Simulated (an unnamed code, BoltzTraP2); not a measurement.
## GaP: band edges, effective masses and transport

Aim: where do the bands of GaP have their extrema, how heavy are electrons and holes, and what Seebeck coefficient follows?

Calculated with the unnamed code; DFT LDA, scalar-relativistic, plane waves, PAW.

**1. The structure**

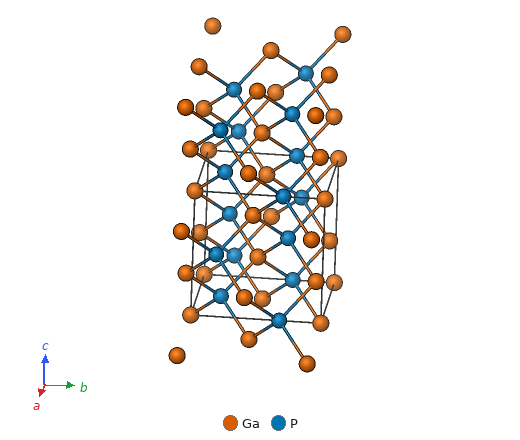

The starting structure, seen slightly off an axis (gallium orange, phosphorus blue). 2×1×2 cells are drawn. This picture shows the conventional cell, with its axes. Bonds to atoms that aren't drawn are left out. Some periodic images of atoms are drawn too.

**2. A first look on a coarse mesh**

A coarse mesh with broad smearing shows cheaply whether there is a gap and how far the cell is from rest. The later settings follow from it.

input.yaml

```yaml
crystal:
  lattice:
    - [0.0, 2.72525, 2.72525]
    - [2.72525, 0.0, 2.72525]
    - [2.72525, 2.72525, 0.0]
  atoms:
    - { symbol: Ga, position: [0.0, 0.0, 0.0] }
    - { symbol: P, position: [0.75, 0.75, 0.75] }
kpoints:
  mp_grid: { grid: [6, 6, 6] }
hamiltonian:
  xc: lda
scf:
  occupations: { method: gaussian, width: 0.05 }
output:
  forces: true
  stress: true
  eigenvalues: true
```

The run is started by

```
> dft run input.yaml --threads 4 --pin off --max-ram 9216MiB --backend cpu --events-out ev --progress --plain --runs-dir out
```

Numbers of over 12 decimals in the logs are rounded to 6 here.

Log:

```text
Engine: dft, aarch64-unknown-linux-gnu
Pseudopotentials: kind: paw
Pseudopotential: Ga, paw, valence charge 13, recommended cutoff 420 eV (normal), Ga.paw
Pseudopotential: P, paw, valence charge 5, recommended cutoff 420 eV (normal), P.paw
Functional definition: SPW92
  exchange = slater_x
  correlation = pw_c
Crystal: 2 atoms, lattice volume = 40.481 Å³
Basis set: ecut = 420 eV, 749 PW (Γ)
Bands: 13, of which v1, the nominal top of the filled ones, is band 9 counted from 1 (8 counted from 0)
Symmetry: 24 space group operations
Space group: F-43m (ITA 216), of the structure as read, at distance tolerance 3.4e-5 Å
k-points: 16 of 216 (time reversal used)
Non-local potential: Ga, projectors of the file, l = 0: 2, l = 1: 2, l = 2: 3, l = 3: 1
Non-local potential: P, projectors of the file, l = 0: 2, l = 1: 2, l = 2: 2
PAW form: soft (Blöchl's): semilocal exchange-correlation on the pseudo side does not see the compensation charge
PAW frozen core: Ga, regenerated for the run's functional, and the local potential with it (the file was generated under x = pbe(κ = 0.804, μ = 0.219515), c = pbe(β = 0.066725))
PAW frozen core: P, regenerated for the run's functional, and the local potential with it (the file was generated under x = pbe(κ = 0.804, μ = 0.219515), c = pbe(β = 0.066725))
PAW one-centre angular grid: Ga, 590 points (default); XC on 64 Gauss nodes
PAW one-centre angular grid: P, 110 points (default); XC on 64 Gauss nodes
Initial density: superposition of atomic densities (neutral atoms: chi_scale 0, normalization atom), corrected by the library's trained network
Initial wavefunctions: pseudopotential atomic-orbital guess
Functional: x = slater, c = lda
SCF iter   1: F=—  HF=-4433.744253 eV  |F-HF|=—  |Δ(HF+E_count)|=         —  Δρ=6.00e-3  dr2=1.48e-2  ethr=1.77e-3  ⟨swp⟩=6.2  Hψ=1370  notcnv=0
preconditioner: auto → none  [insulator: Δε(μ)=1.435 eV  Ē_g=15.498 eV  σ=0.050 eV  W_gap=1.00  n_scr=14 (ndim 8)  ℏωp=24.8 eV  f_vac=0.011  D(μ)=0.00/eV (n_scr^D=0)  ε∞_Penn≈3.6]
SCF iter   2: F=—  HF=-4433.739061 eV  |F-HF|=—  |Δ(HF+E_count)|=   5.19e-3  Δρ=2.96e-3  dr2=1.56e-3  ethr=8.21e-5  ⟨swp⟩=2.1  Hψ=435  notcnv=0
SCF iter   3: F=—  HF=-4433.738650 eV  |F-HF|=—  |Δ(HF+E_count)|=   4.11e-4  Δρ=9.41e-4  dr2=2.75e-4  ethr=8.64e-6  ⟨swp⟩=2.0  Hψ=370  notcnv=0
SCF iter   4: F=—  HF=-4433.738548 eV  |F-HF|=—  |Δ(HF+E_count)|=   1.02e-4  Δρ=3.46e-4  dr2=2.22e-5  ethr=1.53e-6  ⟨swp⟩=2.0  Hψ=350  notcnv=0
SCF iter   5: F=—  HF=-4433.738545 eV  |F-HF|=—  |Δ(HF+E_count)|=   2.47e-6  Δρ=1.84e-5  dr2=9.73e-8  ethr=1.23e-7  ⟨swp⟩=2.9  Hψ=357  notcnv=0
SCF iter   6: F=-4433.738545 eV  HF=-4433.738545 eV  |F-HF|=4.42e-9  |Δ(HF+E_count)|=   9.76e-9  Δρ=3.70e-6  dr2=6.72e-9  ethr=5.41e-10  ⟨swp⟩=3.8  Hψ=1088  notcnv=0
SCF 1 converged in 6 iterations: F = -4433.738545 eV  dr2 = 6.72e-9
  greatest PAW one-centre occupation: 0.994 electrons in one spin orbital (limit 2), on the Ga atom at site 0 (counted from 0), in its partial waves of l = 2
SCF converged after 6 iterations
Free energy (F): -4433.738545 eV
Harris-Foulkes:  -4433.738545 eV  (|F-HF|=4.42e-9)
Internal energy: -4433.738545 eV  (E = F + TS)
E sigma→0 (E₀):  -4433.738545 eV
Fermi energy:    7.593573 eV
--- Per-component energies (eV) ---
  E_band       = -64.404363
  E_kinetic    = 186.696893
  E_local      = -2206.027485  (includes V_loc(G=0)·N_el)
  E_nonlocal   = 462.041106
  E_hartree    = 1017.480573
  E_xc         = -130.094122
  E_vxc        = -119.631437  (∫ρ·V_xc dr)
  E_paw        = -2453.036281  (= ΣΔE_a)
  E_vpaw       = -422.446270  (= ΣTr[D̂ρ^β])
  E_aug_tail   = -0.000117  (compensation charges beyond the density's cutoff)
  E_ewald      = -1312.644944
  E_core_change = 1.845831  (= ΣΔE_core)
  E_smearing   = -0.000000  (= −TS)
  E_closure    = -0.000000  (closes the sum)
  Σ components = -4433.738545   (vs F -4433.738545, Δ=0.00e0)
--- Forces (eV/Å), atoms counted from 1 ---
  atom   1  Ga    -0.00000000     0.00000000     0.00000000
  atom   2  P      0.00000000     0.00000000     0.00000000
  max |Σ_I F_I| component: 4.63e-17 eV/Å
--- Stress (GPa, compression-positive) ---
       -2.730407      -0.000000       0.000000
       -0.000000      -2.730407       0.000000
        0.000000       0.000000      -2.730407
  P = ⅓ Tr σ = -2.7304 GPa (-27.304 kbar)
--- Band table (eV; the first three rows and the last of 16) ---
  k-point 0: bands = [... 5 lower, -5.6732, 6.8480, 6.8480, 6.8480, 8.4543, 10.6292, 10.6292, 10.6292]
  k-point 1: bands = [... 5 lower, -5.3172, 4.4042, 6.4703, 6.4703, 9.0909, 11.1818, 11.1818, 11.7258]
  k-point 2: bands = [... 5 lower, -4.3650, 1.5694, 5.9296, 5.9296, 8.5719, 11.5617, 11.5617, 14.2503]
  k-point 15: bands = [... 5 lower, -2.6005, 0.1418, 3.4274, 3.5340, 10.1911, 10.3705, 14.2598, 14.2846]
```

The job ended after 0.49 s (4 threads of Arm Neoverse V1, shared host; peak memory 0.28 GiB; 1.3 s of CPU time).

Numbers from this step:

```
free energy                         : -4433.7385 eV
pressure                            : -2.730 GPa
energy per atom                     : -2216.8693 eV
volume per atom                     : 20.24 Å³
VBM k                               : 0, 0, 0
CBM k                               : 0, -0.5, -0.5
gap on the ground-state mesh        : 1.491 eV
direct gap on the ground-state mesh : 1.606 eV
```

The cell starts stretched (-2.7 GPa), and the mesh shows a gap of 1.49 eV.

**3. The cell as tabulated**

The cell keeps its given size, so that the results do not carry the functional's error in volume. Symmetry or small forces leave the ions in place.

input.yaml, the sections that differ from step 2:

```yaml
kpoints:
  mp_grid: { grid: [8, 8, 8] }
scf:
  occupations: { method: gaussian, width: 0.02 }
output:
  forces: true
  stress: true
  eigenvalues: true
  populations: true
  write_density: true
  write_potential: true
  elf: true
  volumetric_format: npy
# crystal, hamiltonian: as in step 2
```

Log:

```text
[...]
Crystal: 2 atoms, lattice volume = 40.481 Å³
Basis set: ecut = 420 eV, 749 PW (Γ)
Bands: 13, of which v1, the nominal top of the filled ones, is band 9 counted from 1 (8 counted from 0)
Symmetry: 24 space group operations
[...]
k-points: 29 of 512 (time reversal used)
[...]
SCF iter   1: F=—  HF=-4433.760307 eV  |F-HF|=—  |Δ(HF+E_count)|=         —  Δρ=6.34e-3  dr2=1.69e-2  ethr=1.77e-3  ⟨swp⟩=6.5  Hψ=2583  notcnv=0
[...]
SCF iter   6: F=-4433.754006 eV  HF=-4433.754006 eV  |F-HF|=6.78e-9  |Δ(HF+E_count)|=   1.46e-8  Δρ=4.09e-6  dr2=8.66e-9  ethr=5.56e-10  ⟨swp⟩=10.7  Hψ=2683  notcnv=0
SCF 1 converged in 6 iterations: F = -4433.754006 eV  dr2 = 8.66e-9
[...]
SCF converged after 6 iterations
Free energy (F): -4433.754006 eV
[...]
Internal energy: -4433.754006 eV  (E = F + TS)
E sigma→0 (E₀):  -4433.754006 eV
Fermi energy:    7.586280 eV
[...]
--- Stress (GPa, compression-positive) ---
       -2.749156      -0.000000      -0.000000
       -0.000000      -2.749156       0.000000
       -0.000000       0.000000      -2.749156
  P = ⅓ Tr σ = -2.7492 GPa (-27.492 kbar)
--- Band table (eV; the first three rows and the last of 29) ---
  k-point 0: bands = [... 5 lower, -5.6784, 6.8411, 6.8411, 6.8411, 8.4498, 10.6273, 10.6273, 10.6273]
  k-point 1: bands = [... 5 lower, -5.4762, 5.1631, 6.6069, 6.6069, 9.1204, 10.9795, 10.9795, 11.1779]
  k-point 2: bands = [... 5 lower, -4.9014, 2.9037, 6.1692, 6.1692, 8.8286, 11.4879, 11.4879, 13.0179]
  k-point 28: bands = [... 5 lower, -2.5836, 0.1961, 3.2200, 3.3672, 11.4297, 11.6027, 12.7992, 12.8416]
--- Löwdin populations: 2 sites ---
  site symbol       q [e]
     0     Ga     12.9939
     1      P      4.9563
  spilling = 0.002765 (of n_electrons = 18.000000)
```

Wall time 0.86 s (4 threads); peak memory 0.31 GiB.

This step gave:

| Item | Value |
| --- | --- |
| free energy | -4433.7540 eV |
| pressure | -2.749 GPa |
| energy per atom | -2216.8770 eV |
| CBM k | 0, 0.375, 0.375 |
| direct gap on the ground-state mesh | 1.609 eV |

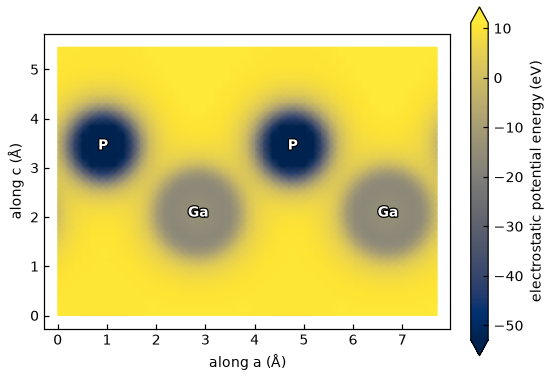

Electrostatic potential energy in the ac plane of a cell with a along [110], b along [-110] and c along [001] of the cube at fractional y = 0.000, with atoms of Ga and P within 0.2 Å of it. With pseudopotentials it is smooth inside the atoms' cores, unlike the true potential. The map starts off the cell's origin, so that atoms lie inside it.

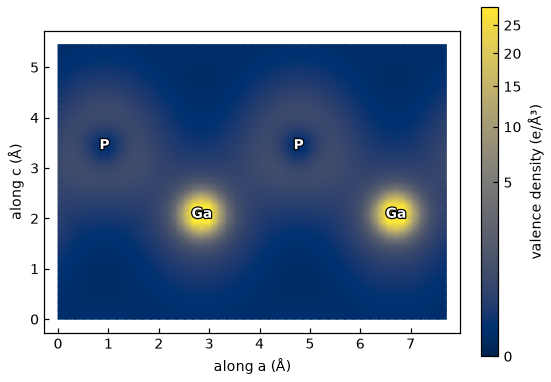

Valence density in the ac plane of a cell with a along [110], b along [-110] and c along [001] of the cube at fractional y = 0.000, with atoms of Ga and P within 0.2 Å of it. It is the smooth field of the valence electrons, not physical close to the nuclei. The map starts off the cell's origin, so that atoms lie inside it. The colour scale is stretched toward low values.

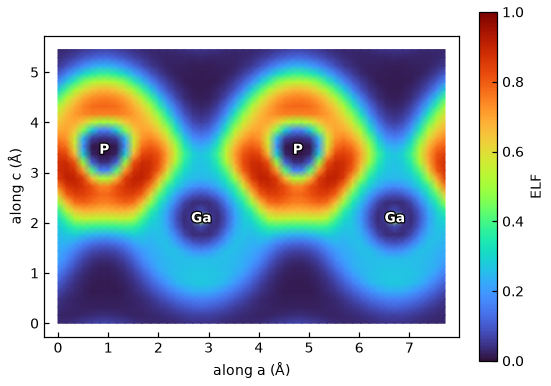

ELF in the ac plane of a cell with a along [110], b along [-110] and c along [001] of the cube at fractional y = 0.000, with atoms of Ga and P within 0.2 Å of it. It is the smooth field of the valence electrons, not physical close to the nuclei. The map starts off the cell's origin, so that atoms lie inside it.

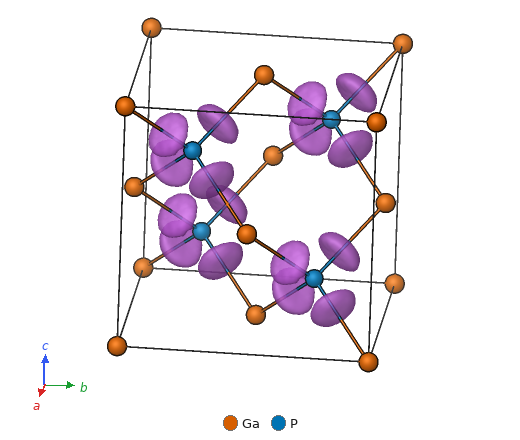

Surface of ELF = 0.83. Bonds to atoms that aren't drawn are left out.

At this level the gap is 1.49 eV on the k-mesh of the self-consistent run, which can miss the band edges.

**4. Band mesh and path**

A mesh of 20×20×20 points at fixed density shows where the extrema lie and feeds the interpolation.

input.yaml, the sections that differ from step 3:

```yaml
kpoints:
  mp_grid: { grid: [8, 8, 8] }
  band_path:
    path:
      - [[0.0, 0.0, 0.0], [-0.5, -0.5, 0.0], [-0.375, -0.375, 0.25]]
      - [[-0.375, 0.0, 0.375], [0.0, 0.0, 0.0], [0.0, 0.0, 0.5], [-0.5, -0.25, 0.25], [-0.5, -0.5, 0.0]]
    npoints: 8
scf:
  occupations: { method: gaussian, width: 0.01 }
  n_extra_bands: 8
output:
  eigenvalues: true
  boltztrap: { nscf_kmesh: [20, 20, 20] }
checkpoint:
  read: start.run
  write: ck
  compress: false
  write_wavefunctions: false
  write_every: 100000
# crystal, hamiltonian: as in step 3
```

Log:

```text
[...]
Crystal: 2 atoms, lattice volume = 40.481 Å³
Basis set: ecut = 420 eV, 749 PW (Γ)
Bands: 17, of which v1, the nominal top of the filled ones, is band 9 counted from 1 (8 counted from 0)
Symmetry: 24 space group operations
[...]
k-points: 29 of 512 (time reversal used)
[...]
Stability of the state it starts from, as read at its close in the unpolarized treatment: not read negative (Ritz values of 1 − χ₀K, real part plus size of imaginary part, from 1.0 to 1.8, by its mixing steps under the symmetry group of the SCF that read it)
[...]
iter 1 solved again at ethr=2.68e-6 eV; its pass at ethr=3.10e-3 eV (dr2=4.82e-4 eV) is discarded
SCF iter   1: F=—  HF=-4433.754011 eV  |F-HF|=—  |Δ(HF+E_count)|=         —  Δρ=3.97e-6  dr2=7.84e-9  ethr=2.68e-6  ⟨swp⟩=3.1  Hψ=4614  notcnv=0
eigensolver tolerance schedule: the retry pair's looser diagonalisation over-reported the residual by 61399.27 of it (diagonalisation noise at an unbounded share of the residual, at the tolerance the schedule requests for it); recorded, not acted on — ethr = c·dr2/N_el stays at c = 1.0e-1
[...]
SCF iter   2: F=—  HF=-4433.754006 eV  |F-HF|=—  |Δ(HF+E_count)|=   4.41e-6  Δρ=1.60e-6  dr2=6.46e-10  ethr=4.36e-11  ⟨swp⟩=5.3  Hψ=1749  notcnv=0
SCF iter   3: F=-4433.754006 eV  HF=-4433.754006 eV  |F-HF|=5.00e-11  |Δ(HF+E_count)|=  1.68e-10  Δρ=8.42e-7  dr2=1.50e-10  ethr=3.59e-12  ⟨swp⟩=1.1  Hψ=1348  notcnv=0
SCF 1 converged in 3 iterations: F = -4433.754006 eV  dr2 = 1.50e-10
[...]
NSCF: frozen V_eff on 50 k-points
[...]
SCF converged after 3 iterations
Free energy (F): -4433.754006 eV
[...]
Internal energy: -4433.754006 eV  (E = F + TS)
E sigma→0 (E₀):  -4433.754006 eV
Fermi energy:    7.586360 eV
[...]
--- Band table (eV; the first three rows and the last of 29) ---
  k-point 0: bands = [... 5 lower, -5.6783, 6.8411, 6.8411, 6.8411, 8.4498, 10.6273, 10.6273, 10.6273, ... 4 higher]
  k-point 1: bands = [... 5 lower, -5.4762, 5.1631, 6.6069, 6.6069, 9.1204, 10.9795, 10.9795, 11.1779, ... 4 higher]
  k-point 2: bands = [... 5 lower, -4.9014, 2.9037, 6.1692, 6.1692, 8.8286, 11.4878, 11.4878, 13.0179, ... 4 higher]
  k-point 28: bands = [... 5 lower, -2.5836, 0.1961, 3.2200, 3.3672, 11.4297, 11.6027, 12.7992, 12.8415, ... 4 higher]
```

The job ended after 3.9 s (4 threads; peak memory 0.33 GiB).

Electronic bands along the path, in eV, zero at the Fermi level of the run; v1 is the highest filled band, c1 the lowest empty one:

```tsv
point	v3	v2	v1	c1	c2	c3	c4
Γ	-0.74	-0.74	-0.74	0.86	3.04	3.04	3.04
X	-7.59	-3.45	-3.45	0.75	0.93	9.68	9.68
U	-7.38	-4.74	-3.02	1.29	3.94	7.36	7.39
jump to K	-7.38	-4.74	-3.02	1.29	3.94	7.36	7.39
Γ	-0.74	-0.74	-0.74	0.86	3.04	3.04	3.04
L	-7.46	-1.88	-1.88	0.75	3.88	3.88	7.30
W	-7.39	-4.37	-4.22	3.84	4.02	5.21	5.25
X	-7.59	-3.45	-3.45	0.75	0.93	9.68	9.68
```

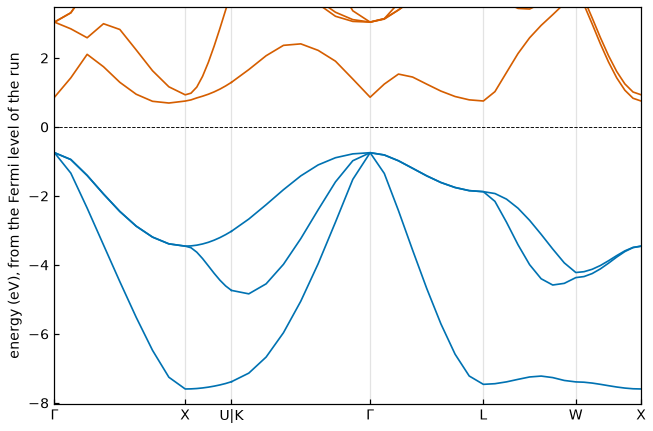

Electronic bands along the path; lines of filled and empty bands in two colours.

The path shows an indirect gap of 1.44 eV (valence top at Γ, conduction bottom between Γ and X). The least direct gap is 1.61 eV.

**5. Search between mesh points**

An extremum need not lie on a mesh point. Small steps around each candidate give slope and curvature, and a Newton step moves towards the true extremum.

input.yaml, the sections that differ from step 4:

```yaml
kpoints:
  mp_grid: { grid: [8, 8, 8] }
output:
  eigenvalues: true
  eigenstates:
    kpoints:
      - [0.0, 0.45, 0.45]
      - [0.0, 0.471650635, 0.471650635]
      - [0.021650635, 0.45, 0.471650635]
      - [0.021650635, 0.471650635, 0.45]
      - [0.015309311, 0.465309311, 0.480618622]
      - [-0.015309311, 0.465309311, 0.45]
      - [0.015309311, 0.480618622, 0.465309311]
      - [-0.015309311, 0.45, 0.465309311]
      - [0.030618622, 0.465309311, 0.465309311]
      - [0.0, 0.434690689, 0.465309311]
      - [0.0, 0.428349365, 0.428349365]
      - [-0.021650635, 0.45, 0.428349365]
      - [-0.021650635, 0.428349365, 0.45]
      - [-0.015309311, 0.434690689, 0.419381378]
      - [0.015309311, 0.434690689, 0.45]
      - [-0.015309311, 0.419381378, 0.434690689]
      - [0.015309311, 0.45, 0.434690689]
      - [-0.030618622, 0.434690689, 0.434690689]
      - [0.0, 0.465309311, 0.434690689]
# crystal, hamiltonian, scf, checkpoint: as in step 4
```

Log:

```text
[...]
Crystal: 2 atoms, lattice volume = 40.481 Å³
Basis set: ecut = 420 eV, 749 PW (Γ)
Bands: 17, of which v1, the nominal top of the filled ones, is band 9 counted from 1 (8 counted from 0)
Symmetry: 24 space group operations
[...]
k-points: 29 of 512 (time reversal used)
[...]
SCF iter   3: F=-4433.754006 eV  HF=-4433.754006 eV  |F-HF|=5.00e-11  |Δ(HF+E_count)|=  1.68e-10  Δρ=8.42e-7  dr2=1.50e-10  ethr=3.59e-12  ⟨swp⟩=1.1  Hψ=1348  notcnv=0
SCF 1 converged in 3 iterations: F = -4433.754006 eV  dr2 = 1.50e-10
[...]
SCF converged after 3 iterations
Free energy (F): -4433.754006 eV
[...]
Internal energy: -4433.754006 eV  (E = F + TS)
E sigma→0 (E₀):  -4433.754006 eV
Fermi energy:    7.586360 eV
[...]
--- Band table (eV; the first three rows and the last of 29) ---
  k-point 0: bands = [... 5 lower, -5.6783, 6.8411, 6.8411, 6.8411, 8.4498, 10.6273, 10.6273, 10.6273, ... 4 higher]
  k-point 1: bands = [... 5 lower, -5.4762, 5.1631, 6.6069, 6.6069, 9.1204, 10.9795, 10.9795, 11.1779, ... 4 higher]
  k-point 2: bands = [... 5 lower, -4.9014, 2.9037, 6.1692, 6.1692, 8.8286, 11.4878, 11.4878, 13.0179, ... 4 higher]
  k-point 28: bands = [... 5 lower, -2.5836, 0.1961, 3.2200, 3.3672, 11.4297, 11.6027, 12.7992, 12.8415, ... 4 higher]
```

Elapsed: 1 s, on 4 threads; peak memory 0.3 GiB; 3.3 s of CPU time.

**6. Search between mesh points**

input.yaml, the sections that differ from step 5:

```yaml
output:
  eigenvalues: true
  eigenstates:
    kpoints:
      - [0.0, 0.425841517, 0.425841517]
      - [0.0, 0.433058395, 0.433058395]
      - [0.007216878, 0.425841517, 0.433058395]
      - [0.007216878, 0.433058395, 0.425841517]
      - [0.005103104, 0.430944621, 0.436047724]
      - [-0.005103104, 0.430944621, 0.425841517]
      - [0.005103104, 0.436047724, 0.430944621]
      - [-0.005103104, 0.425841517, 0.430944621]
      - [0.010206207, 0.430944621, 0.430944621]
      - [0.0, 0.420738413, 0.430944621]
      - [0.0, 0.418624639, 0.418624639]
      - [-0.007216878, 0.425841517, 0.418624639]
      - [-0.007216878, 0.418624639, 0.425841517]
      - [-0.005103104, 0.420738413, 0.41563531]
      - [0.005103104, 0.420738413, 0.425841517]
      - [-0.005103104, 0.41563531, 0.420738413]
      - [0.005103104, 0.425841517, 0.420738413]
      - [-0.010206207, 0.420738413, 0.420738413]
      - [0.0, 0.430944621, 0.420738413]
# crystal, kpoints, hamiltonian, scf, checkpoint: as in step 5
```

Log:

```text
[...]
Crystal: 2 atoms, lattice volume = 40.481 Å³
Basis set: ecut = 420 eV, 749 PW (Γ)
Bands: 17, of which v1, the nominal top of the filled ones, is band 9 counted from 1 (8 counted from 0)
Symmetry: 24 space group operations
[...]
k-points: 29 of 512 (time reversal used)
[...]
--- Band table (eV; the first three rows and the last of 29) ---
  k-point 0: bands = [... 5 lower, -5.6783, 6.8411, 6.8411, 6.8411, 8.4498, 10.6273, 10.6273, 10.6273, ... 4 higher]
  k-point 1: bands = [... 5 lower, -5.4762, 5.1631, 6.6069, 6.6069, 9.1204, 10.9795, 10.9795, 11.1779, ... 4 higher]
  k-point 2: bands = [... 5 lower, -4.9014, 2.9037, 6.1692, 6.1692, 8.8286, 11.4878, 11.4878, 13.0179, ... 4 higher]
  k-point 28: bands = [... 5 lower, -2.5836, 0.1961, 3.2200, 3.3672, 11.4297, 11.6027, 12.7992, 12.8415, ... 4 higher]
[key lines of the parts left out:]
SCF converged after 3 iterations
Free energy (F): -4433.754006 eV
Fermi energy:    7.586360 eV
```

It took 1 s on 4 threads; peak memory 0.3 GiB.

[end of part 1 of 2]

[Launcher and loader lines and one remark on files are left out of these logs.]

[Logs are printed without paths, hosts, clocks, repeated set-up lines and the standing remarks that a program may print on its own settings, such as how far it seeks lower states.]

[Hosts, paths, dates, database ids (printed as entryN), source tags and the programs' standing remarks are cut or masked in the printed files.]
